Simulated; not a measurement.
# The crystal structure of RbScS₂O₈

RbScS₂O₈, trigonal, space group P3̄m1 (No. 164), a = 5.260 Å and c = 8.037 Å. The picture shows the structure after relaxing cell and atoms with PBEsol.

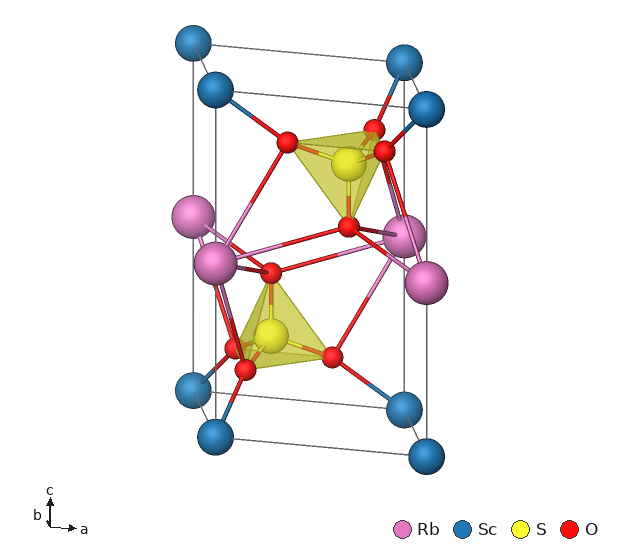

The S atoms sit inside the shaded polyhedra. Thin lines mark the conventional cell.

Each Rb has twelve O neighbours, 3.14–3.22 Å away. Around each Sc lie six O, at the corners of an octahedron, 2.06 Å away. Around each S lie four O, at the corners of a tetrahedron, 1.45–1.49 Å away. No two ScO₆ octahedra have an atom in common. No two SO₄ tetrahedra have an atom in common. Taken together, the bonds run through the whole crystal in three dimensions.

With 1 formula unit in a cell of 192.6 Å³ the density is 2.78 g/cm³. The run says nothing on whether this crystal structure is the stable one.

The run (cell relaxation, PBEsol, RbScS2O8, 12 atoms, k-mesh 6×6×3, cutoff 420 eV) took 3.2 min on 1 thread of Arm Neoverse V2, shared host.
